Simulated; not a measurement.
# Magnetic order in a calculation of LiNiPO₄

LiNiPO₄ in the orthorhombic space group Pnma. Collinear spins, PBEsol+U. Red arrows stand for moments up, blue ones for moments down; the arrows' direction in space is only a way to draw them. Other atoms are drawn small. Thin lines mark a cell that repeats in the calculation.

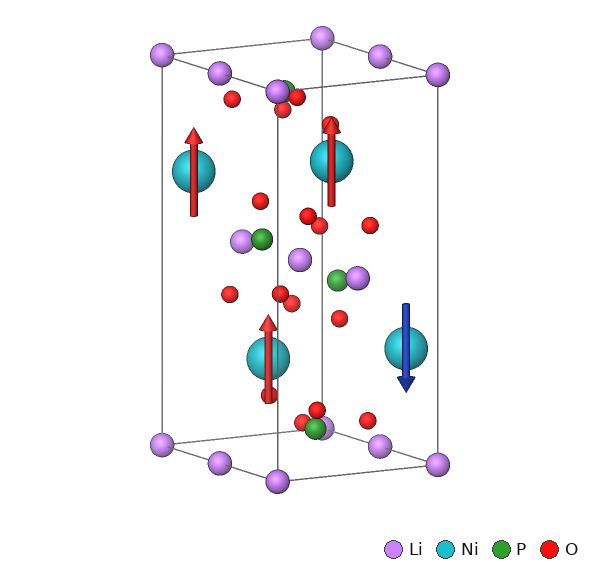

The Ni atoms carry 1.71 μB each, as the program attributes them to the atoms. The moments don't cancel: 4.00 μB remain in this cell. Whether this order is the lowest in energy takes runs of other orders to tell.

Cost of the run (SCF, PBEsol+U, spin-polarised, LiNiPO4, 28 atoms, k-mesh 4×4×6, cutoff 420 eV): 5.8 s of wall time on 1 × NVIDIA GB200 with 32 threads of Arm Neoverse V2, shared host.
